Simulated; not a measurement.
# Quasiparticle gap of MoS2 (2H monolayer)

Wanted: the fundamental gap of MoS2 (2H monolayer) with a many-body correction, and what it costs.

Main program and level: unnamed code; PBE, then G0W0 on it, plane waves, PAW.

**Experimental background.**

- Gap 2.75 eV: quasiparticle (electronic) gap from STS, without graphene; scanning tunnelling spectroscopy; 77 K; monolayer (“Slow cooling and efficient extraction of C-exciton hot carriers in MoS2 monolayer”, 2017, pmc:5227064).

- Gap 2 eV: quasiparticle gap from STS, about 4 nm away from grain boundary; scanning tunnelling spectroscopy; 300 K; monolayer on HOPG (“Evolution of Metastable Defects and Its Effect on the Electronic Properties of MoS2 Films”, 2018, pmc:5928116).

- Gap 1.81 eV: optical gap, photoluminescence peak (A exciton at K); photoluminescence, 488 nm excitation; 300 K; monolayer (exfoliated monolayer region next to a heterostructure, in vacuum) (“Light matter interaction in transition metal dichalcogenides and their heterostructures”, 2016, arxiv:1611.05255).

- Gap 2.4 eV: quasiparticle gap of monolayer from STS; scanning tunnelling spectroscopy; monolayer (CVD-grown on highly oriented pyrolytic graphite, n-type, UHV) on HOPG (“Nanoscale redox mapping at the MoS2-liquid interface”, 2021, pmc:7910562).

- Gap 1.84 eV: optical direct gap, main PL peak; micro-photoluminescence, 488 nm excitation; 300 K; monolayer (CVD-grown monolayer flake, before ferroelectric poling) (“Reconfigurable Local Photoluminescence of Atomically-Thin Semiconductors via Ferroelectric-Assisted Effects”, 2019, pmc:6915559).

This is a selection; 32 further reports are not listed.

Most raw output is cut from this account.

**1. The structure**

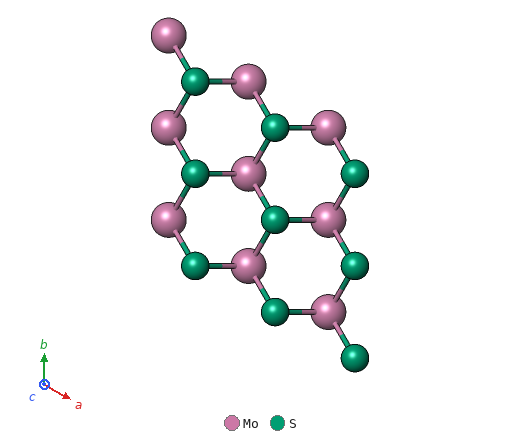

The starting structure, seen from above (molybdenum pink, sulfur teal). 3×3×1 cells are drawn.

The cell holds 3 atoms: 1 Mo and 2 S. Cell: a = 3.185 Å, b = 3.185 Å, c = 33.500 Å, α = 90.0°, β = 90.0°, γ = 120.0°. Vacuum lies along c.

The start is a generated structure, not a measured one. At the settings of the band run the largest force is still 0.10 eV/Å. The default PAW set here is soft_2. Its files were made with PBE. The Coulomb interaction is cut off across the vacuum.

**2. Relaxation**

A relaxation at this level of theory: leftover forces would pass straight into the levels.

This step: DFT, PBE with D3(BJ) dispersion, plane waves, PAW.

File input.yaml:

```yaml
crystal:
  lattice:
    - [3.185, 0.0, 0.0]
    - [-1.5925, 2.7582909111, 0.0]
    - [0.0, 0.0, 33.5]
  atoms:
    - { symbol: Mo, position: [0.3333333333, 0.6666666667, 0.5] }
    - { symbol: S, position: [0.6666666667, 0.3333333333, 0.5468656717] }
    - { symbol: S, position: [0.6666666667, 0.3333333333, 0.4531343283] }
  periodic: [true, true, false]
kpoints:
  mp_grid: { grid: [9, 9, 1] }
hamiltonian:
  xc: pbe
  dispersion: d3bj
scf:
  occupations: { method: fermi_dirac, width: 0.02 }
relax:
  f_tol: 0.01
  max_steps: 100
  cell: {}
output:
  write_density: true
  write_potential: true
  elf: true
  volumetric_format: npy
```

Run with:

```
$ dft run input.yaml --threads 3 --pin off --max-ram 64512MiB --backend cuda --events-out ev --progress --plain --runs-dir out --devices 1 --max-vram 24GiB  # rebuilt from the run's record
```

Elapsed: 8.1 s, on 1 × NVIDIA H100 80GB HBM3 (shared by 3 runs) with 3 threads of AMD EPYC 7R13 (Zen 3), shared host; peak memory 1 GiB; 9.5 s of CPU time.

Relaxation path:

```csv
step,energy less that of the first step (eV),largest force component (eV/Å),volume (Å³)
1,0.0000,0.2381,294.30
2,-0.0118,0.0073,287.93
3,-0.0119,0.0150,288.72
4,-0.0119,0.0011,288.60
5*,-0.0118,0.0010,288.60
```

Relaxation steps marked * repeat the geometry before them on a plane-wave basis chosen anew for their cell, so energy and pressure can jump there.

The run keeps the 12 symmetry operations that it works with, so distortions that break them were not tested.

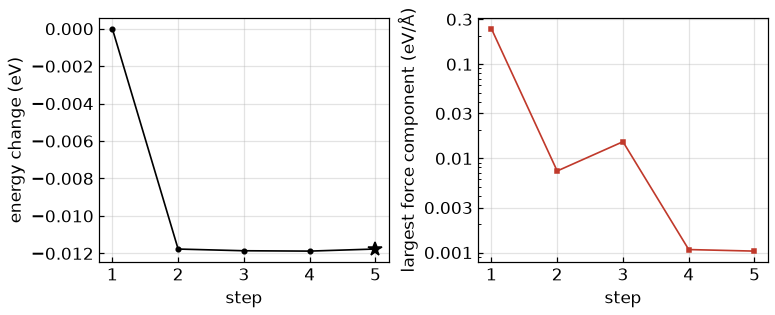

Energy and largest force along the relaxation. Stars mark steps on a basis chosen anew.

```
cell as run  before  after  change
      a (Å)   3.185  3.154  -1.0 %
      b (Å)   3.185  3.154  -1.0 %
```

The relaxed structure:

```xyz
3
Lattice="3.1540 0.0000 0.0000 -1.5770 2.7314 0.0000 0.0000 0.0000 33.5000" Properties=species:S:1:pos:R:3
Mo    0.0000    1.8210   16.7500
S     1.5770    0.9105   18.3175
S     1.5770    0.9105   15.1825
```

**3. Bands along the symmetry lines**

The cheap functional maps the bands first; the places of the edges decide which points the dearer methods must see.

This step: DFT, PBE, plane waves, PAW.

The cell differs from the one that the last finished run ended in (c 33.500 → 29.500 Å).

File input.yaml:

```yaml
crystal:
  lattice:
    - [3.1539843535, 0.0, 0.0]
    - [-1.5769921768, 2.7314305733, 0.0]
    - [0.0, 0.0, 29.5]
  atoms:
    - { symbol: Mo, position: [0.3333333333, 0.6666666667, 0.5] }
    - { symbol: S, position: [0.6666666667, 0.3333333333, 0.5531363812] }
    - { symbol: S, position: [0.6666666667, 0.3333333333, 0.4468636188] }
  periodic: [true, true, false]
kpoints:
  mp_grid: { grid: [9, 9, 1] }
  band_path:
    path:
      - [0, 0, 0]
      - [0.5, 0, 0]
      - [0.3333333333333, 0.3333333333333, 0]
      - [0, 0, 0]
    npoints: 6
hamiltonian:
  xc: pbe
scf:
  occupations: { method: fermi_dirac, width: 0.02 }
  n_extra_bands: 5
output:
  eigenvalues: true
  forces: true
  stress: true
  write_density: true
  write_potential: true
  elf: true
  volumetric_format: npy
```

Elapsed: 4.9 s, on 1 × NVIDIA H100 80GB HBM3 (shared by 3 runs) with 3 threads; peak memory 1 GiB; 5.3 s of CPU time.

Numbers from this step:

```yaml
filled_bands: 13
gap: 1.777 eV
valence_top_at: K
conduction_bottom_at: K
least_direct_gap: 1.777 eV
cell_height: 29.5 Å
thickness_between_outer_atoms: 3.135 Å
ionisation_potential_top_face: 5.920 eV
electron_affinity_top_face: 4.143 eV
```

The gap is direct, at (0.333, 0.333, 0.000).

The electronic bands at the labelled points (eV, zero at the top of the highest nominally filled band):

```
point  band 10  band 11  band 12  band 13  band 14  band 15  band 16  band 17
    Γ    -1.85    -1.45    -1.45    -0.08     2.84     2.84     3.08     3.08
    M    -3.15    -1.93    -0.90    -0.64     2.35     2.85     3.91     4.38
    K    -3.55    -2.92    -2.20     0.00     1.78     3.04     3.62     5.00
    Γ    -1.85    -1.45    -1.45    -0.08     2.84     2.84     3.08     3.08
```

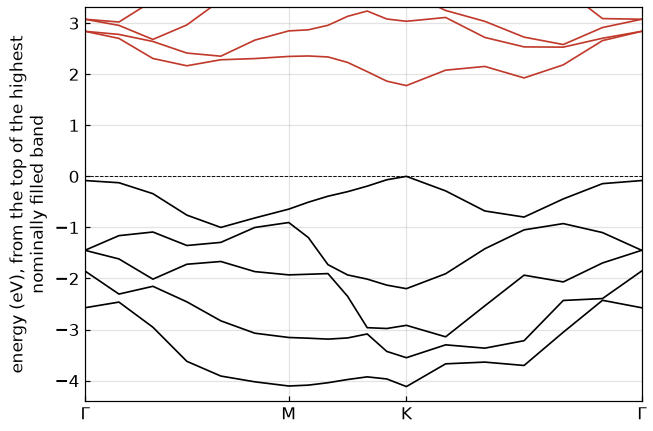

Electronic bands along the path; lines of filled and empty bands in two colours.

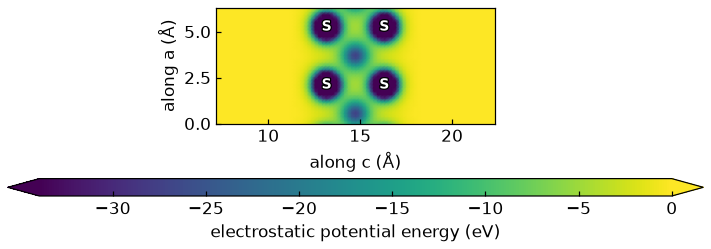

Electrostatic potential energy in the ca plane at fractional y = 0.333, with atoms of S within 0.2 Å of it. With pseudopotentials it is smooth inside the atoms' cores, unlike the true potential. The far vacuum is left out of the map.

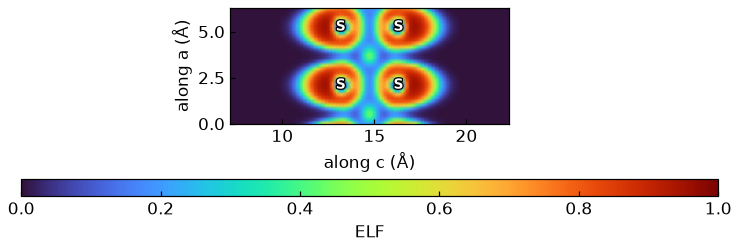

ELF in the ca plane at fractional y = 0.333, with atoms of S within 0.2 Å of it. It is the smooth field of the valence electrons, not physical close to the nuclei. The far vacuum is left out of the map.

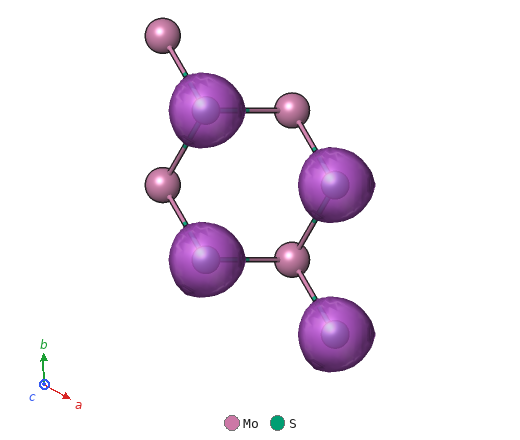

Surface of ELF = 0.85. 2×2×1 cells are drawn.

**4. G0W0 on the 9×9×1 mesh**

Now the one-shot GW correction: screening in the RPA, then the self-energy of the levels asked for.

This step: G0W0 on PBE, plane waves, PAW.

input.yaml, the sections that differ from step 3:

```yaml
kpoints:
  mp_grid: { grid: [9, 9, 1] }
scf:
  occupations: { method: fixed }
  convergence: { dr2_threshold: 1.0e-10 }
gw:
  n_empty_bands: 412
  ecut_chi: 80.0
  qp_bands: [v2, c2]
  qp_kpoints: band_edges
  screening: { model: contour_deformation }
# crystal, hamiltonian: as in step 3
# output: removed
```

Run time: 31 s. Hardware: 1 × NVIDIA H100 80GB HBM3 (shared by 3 runs) with 3 threads; peak memory 2 GiB; 55 s of CPU time.

Numbers from this step:

```
bands summed                                 : 425
plane waves in the screening matrix          : 391
q-points in the mesh                         : 81
G0W0 gap on the mesh                         : 2.532 eV
k of the valence top                         : 0.3333, 0.3333, 0
k of the conduction bottom                   : 0.3333, 0.3333, 0
starting gap on the mesh                     : 1.777 eV
Z at the valence top                         : 0.7226
Z at the conduction bottom                   : 0.7193
least direct G0W0 gap on the computed points : 2.532 eV
```

The gap on the mesh goes from 1.78 eV to 2.53 eV, a correction of +0.76 eV. Between the two edge states, bare exchange in place of the xc potential would open the gap by 4.77 eV, and correlation takes back 4.01 eV.

Limits: finite bands, cutoff and mesh; coarse mesh for a sheet; no spin-orbit coupling. v1 is the top filled band, c1 the lowest empty one. The levels before and after the correction (eV, zero at the valence-band top of each column):

|  | conduction bottom | valence top |
| --- | --- | --- |
| Kohn-Sham | 1.78 | 0.00 |
| G0W0 | 2.53 | 0.00 |

```csv
,level,occupation,energy (eV)
Kohn-Sham,(0.333 0.333 0) v2,2,-2.199
Kohn-Sham,(0.333 0.333 0) v1,2,0.000
Kohn-Sham,(0.333 0.333 0) c1,0,1.777
Kohn-Sham,(0.333 0.333 0) c2,0,3.036
G0W0,(0.333 0.333 0) v2,2,-2.515
G0W0,(0.333 0.333 0) v1,2,0.000
G0W0,(0.333 0.333 0) c1,0,2.532
G0W0,(0.333 0.333 0) c2,0,3.784
```

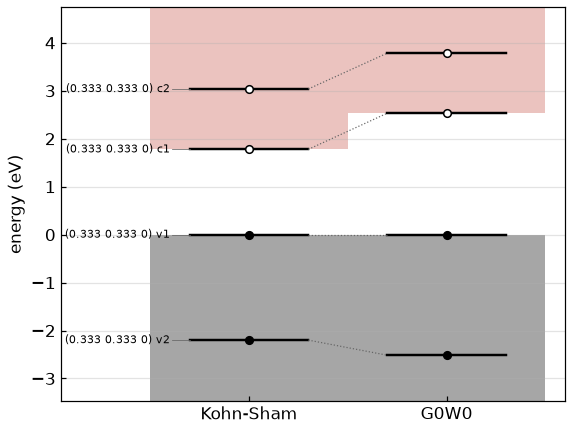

Levels before and after the correction. Shaded: valence and conduction bands. Filled marks are occupied levels, open marks empty ones.

The parts of the quasiparticle energy at the two band edges (eV; QP = start + Σx + Σc − Vxc):

```csv
run,edge,start,Σx,Σc,Vxc,Z,QP
G0W0,valence top,-5.92,-19.26,0.40,-18.86,0.72,-5.91
G0W0,conduction bottom,-4.14,-16.21,-3.61,-20.58,0.72,-3.38
```

**5. Spin-orbit coupling**

Spin-orbit coupling can split or shift the edges; a non-collinear run measures by how much.

This step: DFT, PBE with spin-orbit coupling, plane waves, PAW.

input.yaml, the sections that differ from step 4:

```yaml
kpoints:
  mp_grid: { grid: [9, 9, 1] }
  band_path:
    path: [[0.0, 0.0, 0.0], [0.5, 0.0, 0.0], [0.3333333333, 0.3333333333, 0.0]]
    npoints: 1
scf:
  occupations: { method: fixed }
  n_extra_bands: 10
magnetization:
  noncollinear: true
  spin_orbit: true
output:
  eigenvalues: true
  forces: true
  stress: true
# crystal, hamiltonian: as in step 4
# gw: removed
```

The job ended after 7.9 s (1 × NVIDIA H100 80GB HBM3 (shared by 3 runs) with 3 threads; peak memory 1 GiB).

This step gave:

| Property | Result |
| --- | --- |
| gap | 1.699 eV |
| valence top at | K |
| conduction bottom at | K |
| least direct gap | 1.699 eV |
| cell height | 29.5 Å |
| thickness between outer atoms | 3.135 Å |
| ionisation potential (top face) | 5.845 eV |
| electron affinity (top face) | 4.146 eV |

The gap stands −0.08 eV against PBE.

With spin-orbit coupling the PBE gap goes from 1.777 eV to 1.699 eV, a change of −0.078 eV, read at the same corners and edge points and on the mesh. Added to the G0W0 gap, 2.532 eV, it gives 2.454 eV.

**6. What came out**

- PBE gap: 1.78 eV, direct
- G0W0 gap on the mesh: 2.53 eV, from k = (0.333, 0.333, 0.000) to k = (0.333, 0.333, 0.000)
- with the spin-orbit change: 2.45 eV
- GW settings: 9×9×1 mesh, 412 empty bands, screening to 80 eV
- known limits: not at the basis limit; coarse mesh for a sheet

**Reading.** G0W0 changes the gap by +0.76 eV, from 1.78 eV to 2.53 eV on the mesh: the valence edge shifts by +0.01 eV and the conduction edge by +0.76 eV on the run's own scale; in a sheet such absolute shifts are far from their band limit. Z is 0.72 and 0.72 at the edges, as usual for well-defined quasiparticles. The GW step took 31 s, about 6.4 times the 4.9 s of the PBE step. Bands and cutoff are finite, so the gap is not at the basis limit. The miss can reach some tenths of an eV and take either sign; the mesh is an error of its own. Against experiment, by G0W0@PBE with the spin-orbit change: the gap of 2.45 eV lies −0.30 eV from the measured 2.75 eV (electronic, 77 K, 2017); the gap of 2.45 eV lies +0.45 eV from the measured 2 eV (electronic, 300 K, on HOPG, 2018); the direct gap of 2.45 eV lies +0.64 eV from the measured 1.81 eV (exciton, 300 K, 2016); the gap of 2.45 eV lies +0.05 eV from the measured 2.4 eV (electronic, on HOPG, 2021); the direct gap of 2.45 eV lies +0.61 eV from the measured 1.84 eV (exciton, 300 K, 2019). An exciton line or allowed optical edge lies below the quasiparticle gap by the binding energy; a forbidden edge can push the onset above it. The computed sheet is free-standing; a substrate or cover screens it further and lowers both gap and binding, while the exciton line moves little. The calculation has static nuclei and no excitons; a measured gap holds zero-point and thermal motion, which mostly lowers it. The mesh in the plane is coarse for a sheet; gap and any exciton binding can still move on denser ones.

[Paths, hosts, dates, memory and timing lines, banners, echoed tables and standing remarks are left out of the program output.]

[Logs are printed without paths, hosts, clocks, repeated set-up lines and the standing remarks that a program may print on its own settings, such as how far it seeks lower states.]

[Runs of the session that timed out or met a known fault of the program may be left out.]

[Cells called generated may have been cut or substituted from an entry of the Crystallography Open Database or the Materials Project.]

[Hosts, paths, dates, database ids (printed as entryN), source tags and the programs' standing remarks are cut or masked in the printed files.]
